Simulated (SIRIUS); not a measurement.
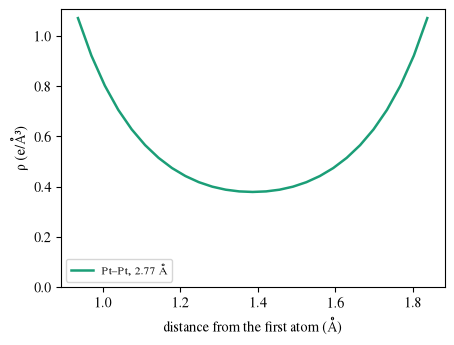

Pt. Electron density along straight lines between neighbouring atoms. The curves leave out the atomic cores.

Space group Fm-3m.

The calculation used Kohn-Sham DFT of a periodic cell, PBE, all-electron FP-LAPW in SIRIUS.

> What can be read from the curves?

Pt–Pt (2.77 Å): ρ is about 0.38 e/Å³ halfway.

Time and hardware: the PBE single point behind this needed 37 s of wall time on one thread of Arm Neoverse V2. The host was shared with other jobs.
